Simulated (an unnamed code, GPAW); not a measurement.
**Optical response of a layer of TePtSe (model structure)**

Wanted: the polarisability per area and the absorbance of a TePtSe (model structure) sheet. The structure is a model built here, which may or may not match a known phase. The cell is first relaxed with the unnamed code.

Method: DFT, RPBE, plane-wave PAW (GPAW data sets), scalar-relativistic, RPA, optical limit, in GPAW 26.7.0.

### 1. The structure

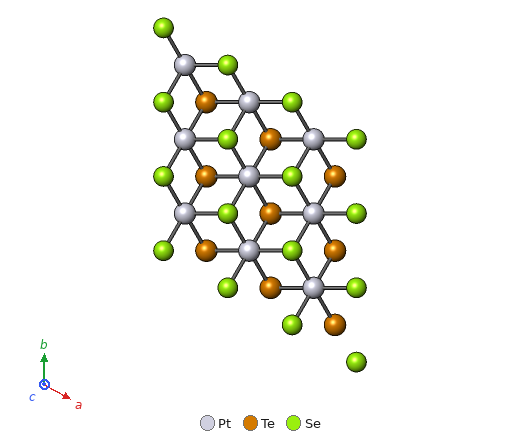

The cell as given, from above (platinum light grey, tellurium orange, selenium green). 3×3×1 cells are drawn. Bonds to atoms that aren't drawn are left out. Some periodic images of atoms are drawn too.

The cell holds 3 atoms: 1 Pt, 1 Te and 1 Se. Cell: a = 3.825 Å, b = 3.825 Å, c = 28.981 Å, α = 90.0°, β = 90.0°, γ = 120.0°. All Ni replaced by Pt in a single layer of NiTeSe. Vacuum lies along c. The height across the vacuum is the one that the program set for its solve, not the one typed.

### 2. Relaxation

The structure was built or cut out here, so it is relaxed before any spectrum is computed.

This step: DFT, RPBE, plane-wave PAW, default files, scalar-relativistic, relaxation (unnamed code).

input.yaml reads:

```yaml
crystal:
  lattice:
    - [3.8245744113, -2.9e-09, 0.0]
    - [-1.9122872032, 3.3121786003, 0.0]
    - [0.0, 0.0, 18.51915103]
  atoms:
    - { symbol: Pt, position: [0.3333333333, 0.6666666667, 0.50552657] }
    - { symbol: Te, position: [0.6666666667, 0.3333333333, 0.43006232] }
    - { symbol: Se, position: [0.0, 0.0, 0.56993768] }
  periodic: [true, true, false]
kpoints:
  mp_grid: { grid: [7, 7, 1] }
scf:
  occupations: { method: fermi_dirac, width: 0.05 }
hamiltonian:
  xc: rpbe
output:
  forces: true
  stress: true
relax:
  f_tol: 0.02
  max_steps: 50
  cell: {}
```

Command:

```console
dft run input.yaml --threads 1 --pin off --max-ram 4096MiB --backend cpu --events-out ev --progress --plain --runs-dir out
```

Numbers of over 12 decimals in the logs are rounded to 6 here.

The log of the run:

```text
Warning: crystal.periodic: the lattice vector that does not repeat stood 0.000° off the slab's normal, 18.519 Å along it as the deck builds it. The run solves the slab on a vector along the normal, 28.981 Å long, with every atom where it was (on the deck's vector they left 15.93 Å outside them, and the widest stretch free of ions among them is 1.40 Å). A fractional position that the run reports is one of the run's ce [...]
crystal.periodic: the lattice vector that does not repeat stood 0.000° off the slab's normal, 18.519 Å along it as the deck builds it. The run solves the slab on a vector along the normal, 28.981 Å long, with every atom where it was (on the deck's vector they left 15.93 Å outside them, and the widest stretch free of ions among them is 1.40 Å). A fractional position that the run reports is one of the run's cell, which [...]
Engine: dft, aarch64-unknown-linux-gnu
Pseudopotentials: kind: paw
Pseudopotential: Pt, paw, valence charge 18, recommended cutoff 420 eV (normal), Pt.paw
Pseudopotential: Te, paw, valence charge 16, recommended cutoff 420 eV (normal), Te.paw
Pseudopotential: Se, paw, valence charge 16, recommended cutoff 420 eV (normal), Se.paw
Functional definition: RPBE
  parameter kappa = 0.804
  parameter beta = 0.066725
  exchange = rpbe_x(kappa = kappa, mu = beta*pi^2/3)
  correlation = pbe_c(beta = beta)
Crystal: 3 atoms, lattice volume = 367.119 Å³
Basis set: ecut = 420 eV, 7153 PW (Γ), exchange–correlation on 54×54×400 points (8 copies of the dense FFT grid, shifted against one another)
Bands: 30, of which v1, the nominal top of the filled ones, is band 25 counted from 1 (24 counted from 0)
Symmetry: 6 space group operations
Space group: P3m1 (ITA 156), of the structure as read, at distance tolerance 7.2e-5 Å
k-points: 8 of 49 (time reversal used)
Non-local potential: Pt, projectors of the file, l = 0: 3, l = 1: 2, l = 2: 2, l = 3: 1
Non-local potential: Te, projectors of the file, l = 0: 2, l = 1: 2, l = 2: 2, l = 3: 2
Non-local potential: Se, projectors of the file, l = 0: 2, l = 1: 2, l = 2: 3, l = 3: 1
PAW form: soft (Blöchl's): semilocal exchange-correlation on the pseudo side does not see the compensation charge
PAW frozen core: Pt, regenerated for the run's functional, and the local potential with it (the file was generated under x = pbe(κ = 0.804, μ = 0.219515), c = pbe(β = 0.066725))
PAW frozen core: Te, regenerated for the run's functional, and the local potential with it (the file was generated under x = pbe(κ = 0.804, μ = 0.219515), c = pbe(β = 0.066725))
PAW frozen core: Se, regenerated for the run's functional, and the local potential with it (the file was generated under x = pbe(κ = 0.804, μ = 0.219515), c = pbe(β = 0.066725))
PAW one-centre angular grid: Pt, 590 points (default); XC on 64 Gauss nodes
PAW one-centre angular grid: Te, 590 points (default); XC on 64 Gauss nodes
PAW one-centre angular grid: Se, 590 points (default); XC on 64 Gauss nodes
Initial density: superposition of atomic densities (neutral atoms: chi_scale 0, normalization atom), corrected by the library's trained network
Initial wavefunctions: pseudopotential atomic-orbital guess
Functional: x = rpbe, c = pbe(β = 0.066725)
SCF iter   1: F=—  HF=-25001.716885 eV  |F-HF|=—  |Δ(HF+E_count)|=         —  Δρ=1.40e-3  dr2=5.55e-3  ethr=1.77e-3  ⟨swp⟩=13.5  Hψ=1649  notcnv=0
preconditioner: auto → Resta (q_TF=auto, 1.957 Å⁻¹)  ε∞=2.0  [insulator: Δε(μ)=1.077 eV  Ē_g=9.067 eV  σ=0.050 eV  W_gap=1.00  n_scr=48 (ndim 8)  ℏωp=9.1 eV  f_vac=0.779  D(μ)=0.00/eV (n_scr^D=0)  ε∞_Penn≈2.0  vacuum switching on, ρ_ref=6.0e-3 e/Å³]
SCF iter   2: F=—  HF=-25001.713113 eV  |F-HF|=—  |Δ(HF+E_count)|=   3.77e-3  Δρ=6.88e-4  dr2=1.96e-3  ethr=1.11e-5  ⟨swp⟩=4.4  Hψ=749  notcnv=0  defer=2
SCF iter   3: F=—  HF=-25001.713447 eV  |F-HF|=—  |Δ(HF+E_count)|=   3.34e-4  Δρ=4.99e-4  dr2=1.40e-3  ethr=3.93e-6  ⟨swp⟩=3.1  Hψ=425  notcnv=0  defer=2
SCF iter   4: F=—  HF=-25001.713452 eV  |F-HF|=—  |Δ(HF+E_count)|=   5.24e-6  Δρ=1.14e-4  dr2=3.04e-4  ethr=2.79e-6  ⟨swp⟩=2.9  Hψ=415  notcnv=0  defer=2
SCF iter   5: F=—  HF=-25001.713453 eV  |F-HF|=—  |Δ(HF+E_count)|=   6.99e-7  Δρ=8.76e-5  dr2=1.43e-4  ethr=6.09e-7  ⟨swp⟩=2.9  Hψ=339  notcnv=0  defer=2
SCF iter   6: F=—  HF=-25001.713456 eV  |F-HF|=—  |Δ(HF+E_count)|=   3.20e-6  Δρ=3.93e-5  dr2=2.38e-5  ethr=2.87e-7  ⟨swp⟩=1.9  Hψ=299  notcnv=0  defer=2
SCF iter   7: F=—  HF=-25001.713418 eV  |F-HF|=—  |Δ(HF+E_count)|=   3.74e-5  Δρ=1.41e-5  dr2=3.30e-6  ethr=4.76e-8  ⟨swp⟩=2.4  Hψ=346  notcnv=0  defer=2
SCF iter   8: F=-25001.713419 eV  HF=-25001.713419 eV  |F-HF|=4.47e-8  |Δ(HF+E_count)|=   9.43e-7  Δρ=2.75e-6  dr2=7.52e-8  ethr=2.00e-10  ⟨swp⟩=6.2  Hψ=1317  notcnv=0
SCF 1 converged in 8 iterations: F = -25001.713419 eV  dr2 = 7.52e-8
  greatest PAW one-centre occupation: 1.000 electrons in one spin orbital (limit 2), on the Pt atom at site 0 (counted from 0), in its partial waves of l = 0
relax step   1: F+E_penalty+E_count = -25001.71341937 eV  Δ(F+E_penalty+E_count) = +0.000e0 eV  max|allowed force component| = 1.540e0 eV/Å  Δτ_max = 0.0000 Å  P = +5.750 N/m  Ω = 367.119 Å³  fix = [c, alpha, beta]  reactions: c +0.000 N/m  (8 SCF iters, dr2 threshold 1.00e-7 eV, accepted)
Crystal: 3 atoms, lattice volume = 377.063 Å³
Basis set: ecut = 420 eV, 7441 PW (Γ), exchange–correlation on 54×54×400 points (8 copies of the dense FFT grid, shifted against one another)
Initial density: handed on by an earlier stage of this run
Initial wavefunctions: those handed on with the density
iter 1 solved again at ethr=1.41e-4 eV; its pass at ethr=3.10e-3 eV (dr2=7.07e-2 eV) is discarded
SCF iter   1: F=—  HF=-25001.782191 eV  |F-HF|=—  |Δ(HF+E_count)|=         —  Δρ=5.04e-3  dr2=7.31e-2  ethr=1.41e-4  ⟨swp⟩=2.4  Hψ=1642  notcnv=0
preconditioner: auto → Resta (q_TF=auto, 1.948 Å⁻¹)  ε∞=2.2  [insulator: Δε(μ)=0.680 eV  Ē_g=8.317 eV  σ=0.050 eV  W_gap=1.00  n_scr=46 (ndim 8)  ℏωp=9.0 eV  f_vac=0.766  D(μ)=0.01/eV (n_scr^D=0)  ε∞_Penn≈2.2  vacuum switching on, ρ_ref=5.0e-3 e/Å³]
SCF iter   2: F=—  HF=-25001.778673 eV  |F-HF|=—  |Δ(HF+E_count)|=   3.52e-3  Δρ=3.15e-3  dr2=3.81e-2  ethr=1.41e-4  ⟨swp⟩=4.0  Hψ=542  notcnv=0
SCF iter   3: F=—  HF=-25001.778013 eV  |F-HF|=—  |Δ(HF+E_count)|=   6.60e-4  Δρ=1.96e-3  dr2=1.99e-2  ethr=7.63e-5  ⟨swp⟩=2.9  Hψ=377  notcnv=0  defer=1
SCF iter   4: F=—  HF=-25001.777690 eV  |F-HF|=—  |Δ(HF+E_count)|=   3.22e-4  Δρ=6.84e-4  dr2=1.62e-2  ethr=3.98e-5  ⟨swp⟩=2.9  Hψ=427  notcnv=0  defer=1
[...]
Crystal: 3 atoms, lattice volume = 385.491 Å³
Basis set: ecut = 420 eV, 7633 PW (Γ), exchange–correlation on 54×54×400 points (8 copies of the dense FFT grid, shifted against one another)
iter 1 solved again at ethr=3.74e-5 eV; its pass at ethr=3.10e-3 eV (dr2=1.87e-2 eV) is discarded
SCF iter   1: F=—  HF=-25001.900955 eV  |F-HF|=—  |Δ(HF+E_count)|=         —  Δρ=3.08e-3  dr2=1.90e-2  ethr=3.74e-5  ⟨swp⟩=2.8  Hψ=1694  notcnv=0
preconditioner: auto → Resta (q_TF=auto, 1.941 Å⁻¹)  ε∞=2.1  [insulator: Δε(μ)=1.027 eV  Ē_g=8.505 eV  σ=0.050 eV  W_gap=1.00  n_scr=46 (ndim 8)  ℏωp=8.9 eV  f_vac=0.777  D(μ)=0.00/eV (n_scr^D=0)  ε∞_Penn≈2.1  vacuum switching on, ρ_ref=5.2e-3 e/Å³]
SCF iter   2: F=—  HF=-25001.898468 eV  |F-HF|=—  |Δ(HF+E_count)|=   2.49e-3  Δρ=1.54e-3  dr2=3.76e-3  ethr=3.74e-5  ⟨swp⟩=2.5  Hψ=385  notcnv=0
SCF iter   3: F=—  HF=-25001.899042 eV  |F-HF|=—  |Δ(HF+E_count)|=   5.74e-4  Δρ=5.35e-4  dr2=6.15e-3  ethr=7.52e-6  ⟨swp⟩=3.9  Hψ=559  notcnv=0
SCF iter   4: F=—  HF=-25001.898804 eV  |F-HF|=—  |Δ(HF+E_count)|=   2.38e-4  Δρ=3.17e-4  dr2=3.71e-3  ethr=7.52e-6  ⟨swp⟩=2.8  Hψ=338  notcnv=0
SCF iter   5: F=—  HF=-25001.898582 eV  |F-HF|=—  |Δ(HF+E_count)|=   2.22e-4  Δρ=1.54e-4  dr2=4.52e-4  ethr=7.42e-6  ⟨swp⟩=1.9  Hψ=281  notcnv=0
SCF iter   6: F=—  HF=-25001.898546 eV  |F-HF|=—  |Δ(HF+E_count)|=   3.67e-5  Δρ=5.25e-5  dr2=2.44e-5  ethr=9.04e-7  ⟨swp⟩=2.0  Hψ=321  notcnv=0
SCF iter   7: F=—  HF=-25001.898537 eV  |F-HF|=—  |Δ(HF+E_count)|=   8.49e-6  Δρ=1.33e-5  dr2=5.54e-7  ethr=4.89e-8  ⟨swp⟩=2.8  Hψ=359  notcnv=0
SCF iter   8: F=-25001.898538 eV  HF=-25001.898538 eV  |F-HF|=3.18e-8  |Δ(HF+E_count)|=   7.64e-7  Δρ=3.26e-6  dr2=5.81e-8  ethr=6.00e-10  ⟨swp⟩=7.1  Hψ=1073  notcnv=0
SCF 3 converged in 8 iterations: F = -25001.898538 eV  dr2 = 5.81e-8
relax step   3: F+E_penalty+E_count = -25001.89853802 eV  Δ(F+E_penalty+E_count) = -1.217e-1 eV  max|allowed force component| = 2.258e-1 eV/Å  Δτ_max = 0.1210 Å  P = -0.215 N/m  Ω = 385.491 Å³  energy of the carried Pulay correction = -8.054e-4 eV  fix = [c, alpha, beta]  reactions: c -0.000 N/m  (8 SCF iters, dr2 threshold 3.00e-7 eV, accepted)
[...]
relax step   4: F+E_penalty+E_count = -25001.90157313 eV  Δ(F+E_penalty+E_count) = -3.035e-3 eV  max|allowed force component| = 4.668e-2 eV/Å  Δτ_max = 0.0220 Å  P = +0.045 N/m  Ω = 386.860 Å³  energy of the carried Pulay correction = -8.638e-4 eV  fix = [c, alpha, beta]  reactions: c +0.000 N/m  (6 SCF iters, dr2 threshold 3.00e-7 eV, accepted)
[...]
relax step   5: F+E_penalty+E_count = -25001.90168583 eV  Δ(F+E_penalty+E_count) = -1.127e-4 eV  max|allowed force component| = 1.306e-2 eV/Å  Δτ_max = 0.0023 Å  P = +0.010 N/m  Ω = 386.897 Å³  energy of the carried Pulay correction = -8.654e-4 eV  fix = [c, alpha, beta]  reactions: c +0.000 N/m  (5 SCF iters, dr2 threshold 1.36e-7 eV, accepted)
Initial wavefunctions: pseudopotential atomic-orbital guess (no wavefunctions were taken with the density)
iter 1 solved again at ethr=2.87e-6 eV; its pass at ethr=3.10e-3 eV (dr2=1.43e-3 eV) is discarded
SCF iter   1: F=—  HF=-25001.890632 eV  |F-HF|=—  |Δ(HF+E_count)|=         —  Δρ=2.51e-4  dr2=1.24e-5  ethr=2.87e-6  ⟨swp⟩=5.0  Hψ=2279  notcnv=0
eigensolver tolerance schedule: the retry pair's looser diagonalisation over-reported the residual by 114.90 of it (diagonalisation noise at 0.12 of the residual, at the tolerance the schedule requests for it); recorded, not acted on — ethr = c·dr2/N_el stays at c = 1.0e-1
preconditioner: auto → Resta (q_TF=auto, 1.940 Å⁻¹)  ε∞=2.1  [insulator: Δε(μ)=1.122 eV  Ē_g=8.546 eV  σ=0.050 eV  W_gap=1.00  n_scr=46 (ndim 8)  ℏωp=8.9 eV  f_vac=0.777  D(μ)=0.00/eV (n_scr^D=0)  ε∞_Penn≈2.1  vacuum switching on, ρ_ref=5.3e-3 e/Å³]
SCF iter   2: F=—  HF=-25001.898665 eV  |F-HF|=—  |Δ(HF+E_count)|=   8.03e-3  Δρ=1.26e-4  dr2=3.25e-6  ethr=2.48e-8  ⟨swp⟩=4.2  Hψ=637  notcnv=0
SCF iter   3: F=—  HF=-25001.901425 eV  |F-HF|=—  |Δ(HF+E_count)|=   2.76e-3  Δρ=6.02e-5  dr2=2.28e-6  ethr=6.50e-9  ⟨swp⟩=4.1  Hψ=532  notcnv=0
SCF iter   4: F=—  HF=-25001.902177 eV  |F-HF|=—  |Δ(HF+E_count)|=   7.52e-4  Δρ=3.02e-5  dr2=4.08e-6  ethr=4.56e-9  ⟨swp⟩=3.6  Hψ=429  notcnv=0
SCF iter   5: F=—  HF=-25001.902384 eV  |F-HF|=—  |Δ(HF+E_count)|=   2.07e-4  Δρ=1.29e-5  dr2=2.78e-6  ethr=4.56e-9  ⟨swp⟩=3.4  Hψ=399  notcnv=0
SCF iter   6: F=—  HF=-25001.902419 eV  |F-HF|=—  |Δ(HF+E_count)|=   3.46e-5  Δρ=4.72e-6  dr2=6.22e-8  ethr=4.56e-9  ⟨swp⟩=2.1  Hψ=330  notcnv=0
SCF iter   7: F=—  HF=-25001.902433 eV  |F-HF|=—  |Δ(HF+E_count)|=   1.38e-5  Δρ=1.52e-6  dr2=1.14e-8  ethr=1.24e-10  ⟨swp⟩=3.4  Hψ=422  notcnv=0
SCF iter   8: F=—  HF=-25001.902435 eV  |F-HF|=—  |Δ(HF+E_count)|=   2.51e-6  Δρ=2.69e-7  dr2=3.82e-10  ethr=2.28e-11  ⟨swp⟩=3.2  Hψ=391  notcnv=0
SCF iter   9: F=—  HF=-25001.902435 eV  |F-HF|=—  |Δ(HF+E_count)|=   1.47e-7  Δρ=6.49e-8  dr2=3.59e-11  ethr=1.00e-12  ⟨swp⟩=3.2  Hψ=499  notcnv=0
SCF iter  10: F=-25001.902435 eV  HF=-25001.902435 eV  |F-HF|=3.13e-10  |Δ(HF+E_count)|=   1.87e-9  Δρ=2.02e-8  dr2=5.39e-12  ethr=1.00e-12  ⟨swp⟩=9.2  Hψ=1396  notcnv=0
SCF 6 converged in 10 iterations: F = -25001.902435 eV  dr2 = 5.39e-12
relax step   6: F+E_penalty+E_count = -25001.90243544 eV  Δ(F+E_penalty+E_count) = -7.496e-4 eV  max|allowed force component| = 1.302e-2 eV/Å  Δτ_max = 0.0000 Å  P = +0.005 N/m  Ω = 386.897 Å³  fix = [c, alpha, beta]  reactions: c +0.000 N/m  stress off target by 5.23e-3 N/m on what of the cell is left free  SCF on the basis re-selected at this cell (its energy is not comparable with the rows above)  (10 SCF iters)
basis re-selected at this cell: Δ(F+E_penalty+E_count) = -7.496e-4 eV, ΔP = -0.005 N/m vs the last step (what re-selecting the basis moved, of the pressure what is left beyond the Pulay correction that the steps carried, after the strain that the cell walked since its last selection, with what the two solves' SCF thresholds leave and, on support functions, any second-order correction that the steps lacked; it is no m [...]
SCF converged after 10 iterations
Free energy (F): -25001.902435 eV
Harris-Foulkes:  -25001.902435 eV  (|F-HF|=3.13e-10)
Internal energy: -25001.902431 eV  (E = F + TS)
E sigma→0 (E₀):  -25001.902433 eV
Entropy (-TS):   -0.000005 eV (-0.002 meV/atom)
Fermi energy:    -4.654879 eV
--- Per-component energies (eV) ---
  E_band       = -1713.826224
  E_kinetic    = 933.815472
  E_local      = -105383.873321  (includes V_loc(G=0)·N_el)
  E_nonlocal   = -709.526744
  E_hartree    = 52198.461041
  E_xc         = -489.848951
  E_vxc        = -503.359192  (∫ρ·V_xc dr)
  E_paw        = -16056.349552  (= ΣΔE_a)
  E_vpaw       = -447.803636  (= ΣTr[D̂ρ^β])
  E_aug_tail   = -0.000576  (compensation charges beyond the density's cutoff)
  E_ewald      = 44505.771105
  E_core_change = -0.350905  (= ΣΔE_core)
  E_smearing   = -0.000005  (= −TS)
  E_closure    = 0.000000  (closes the sum)
  Σ components = -25001.902435   (vs F -25001.902435, Δ=0.00e0)
--- Forces (eV/Å), atoms counted from 1 ---
  atom   1  Pt     0.00000000    -0.00000000    -0.01301982
  atom   2  Te    -0.00000000     0.00000000     0.00230062
  atom   3  Se     0.00000000    -0.00000000     0.01071916
  max |Σ_I F_I| component: 3.67e-8 eV/Å
--- 2D stress c σ (N/m, compression-positive) ---
        0.005235      -0.000000      -0.000000
       -0.000000       0.005235      -0.000000
       -0.000000      -0.000000       0.000000
  P = ½ c Tr σ = 0.0052 N/m
--- Relaxed structure (5 steps of the walk, 5 accepted, 1 SCFs on fresh bases) ---
  F+E_penalty+E_count = -25001.90243544 eV   max|allowed force component| = 1.302e-2 eV/Å   (the final SCF, on the basis selected at the relaxed cell)
  cell:  # Å, volume = 386.8972 Å³
    - [3.926248, -2.9406588901915025e-9, 0]
    - [-1.963124, 3.400230, 0]
    - [0, 0, 28.980746]
  atoms:
    - { symbol: Pt, position: [0.333333, 0.666667, 0.321990] }
    - { symbol: Te, position: [0.666667, 0.333333, 0.273525] }
    - { symbol: Se, position: [3.7897208142551405e-19, 1.894860405161072e-18, 0.366540] }
```

Run time: 42 s. Hardware: 1 thread of Arm Neoverse V2, shared host; peak memory 0.52 GiB.

With the open boundary the program solves in a cell lengthened to 29.0 Å along the normal; volumes below are of that cell.

Step by step:

| step | energy less that of the first step (eV) | largest force component (eV/Å) | volume (Å³) |
| --- | --- | --- | --- |
| 1 | 0.0000 | 1.5399 | 367.12 |
| 2 | -0.0634 | 1.1198 | 377.06 |
| 3 | -0.1851 | 0.2258 | 385.49 |
| 4 | -0.1882 | 0.0467 | 386.86 |
| 5 | -0.1883 | 0.0131 | 386.90 |
| 6* | -0.1890 | 0.0130 | 386.90 |

Relaxation steps marked * repeat the geometry before them on a plane-wave basis chosen anew for their cell, so energy and pressure can jump there.

The run keeps the 6 symmetry operations that it works with, so distortions that break them were not tested.

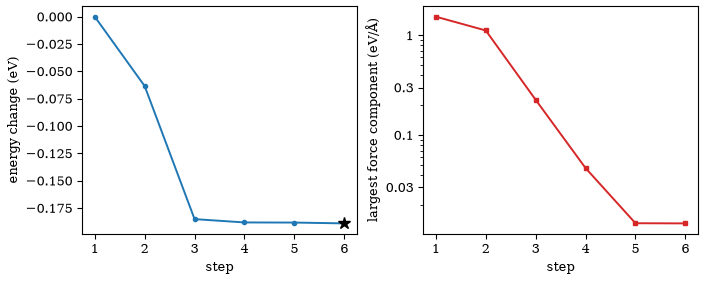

Energy and largest force along the relaxation. Stars mark steps on a basis chosen anew.

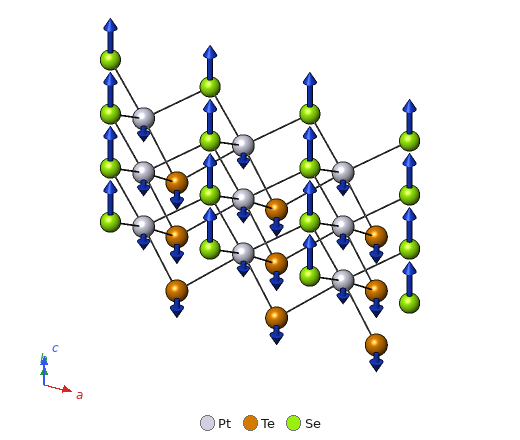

Displacements in the relaxation, exaggerated, measured against the changing cell; the longest in the cell stands for 0.07 Å. Bonds to atoms that aren't drawn are left out. 3×3×1 cells are drawn. Some periodic images of atoms are drawn too.

| cell as run | before | after | change |
| --- | --- | --- | --- |
| a (Å) | 3.825 | 3.926 | +2.7 % |
| b (Å) | 3.825 | 3.926 | +2.7 % |

The atoms that moved most (Å, along periodic axes as changes of fractional coordinates times the final cell, across vacuum about the mean position):

| atom | dx | dy | dz | length |
| --- | --- | --- | --- | --- |
| Se3 | 0.000 | 0.000 | 0.068 | 0.068 |
| Te2 | 0.000 | 0.000 | -0.037 | 0.037 |
| Pt1 | 0.000 | 0.000 | -0.030 | 0.030 |

The relaxed structure:

```cif
data_structure
_symmetry_space_group_name_H-M 'P 1'
_symmetry_Int_Tables_number 1
_cell_length_a 3.9262
_cell_length_b 3.9262
_cell_length_c 28.9807
_cell_angle_alpha 90.000
_cell_angle_beta 90.000
_cell_angle_gamma 120.000
_cell_volume 386.90
loop_
_atom_site_label
_atom_site_type_symbol
_atom_site_fract_x
_atom_site_fract_y
_atom_site_fract_z
_atom_site_occupancy
Pt1 Pt 0.33333 0.66667 0.32199 1
Te2 Te 0.66667 0.33333 0.27353 1
Se3 Se 0.00000 0.00000 0.36654 1
```

The relaxation ends with a largest force component of 0.013 eV/Å.

(Continued in part 2 of 2.)

[Machine, clock and banner lines and Python warnings are left out of the logs.]

[Logs are printed without paths, hosts, clocks, repeated set-up lines and the standing remarks that a program may print on its own settings, such as how far it seeks lower states.]

[Hosts, paths, dates, database ids (printed as entryN), source tags and the programs' standing remarks are cut or masked in the printed files.]
